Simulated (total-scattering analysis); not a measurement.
# Heat capacity and thermal expansion of the fcc solid solution Au₀.₆₆Pt₀.₃₄

500 atoms of the fcc solid solution Au₀.₆₆Pt₀.₃₄ were heated step by step at zero pressure. The method: classical molecular dynamics, EAM universal-3 functions (Foiles, Baskes and Daw, Phys. Rev. B 33, 7983 (1986)). Each point is an average over 5.2 ps; the energy holds the mean potential energy and 3/2 kT of motion.

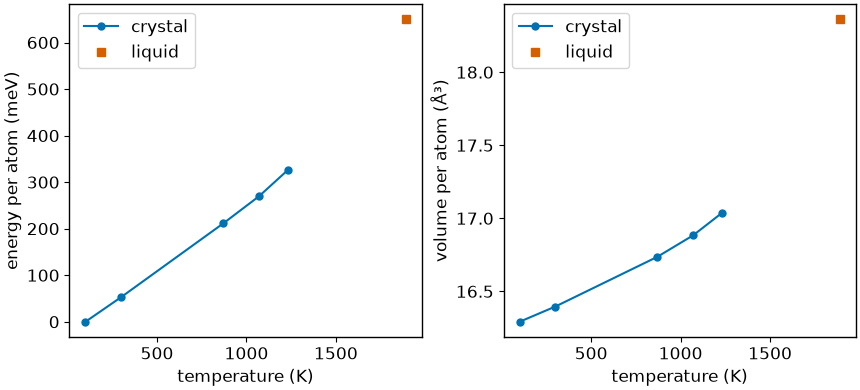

In the crystal the energy rises in a line that grows steeper with temperature. Up to 870 K its slope is 3.19 k per atom (k is Boltzmann's constant). Classical mechanics gives 3 k for atoms on harmonic springs, half in motion and half in the springs: the rule of Dulong and Petit. The small difference comes from forces that aren't quite harmonic. Quantum effects, which this run leaves out, would lower it at low temperature. The volume per atom grows with it. A straight line up to 870 K means a linear expansion coefficient of 12 × 10⁻⁶ per K (a third of the relative slope of the volume). That is this potential's value, not a measured one. The crystal still holds at 1230 K, and the run at 1890 K is liquid. The melting point can't be read off from that: a small perfect crystal without a surface overheats, so it may even lie below 1230 K.

Values given without a source come from calculations.

Measured cost: 15 s on 1 thread of Arm Neoverse V2, shared host (LAMMPS, dynamics of 29500 steps in all, Pt42Au83, 500 atoms).
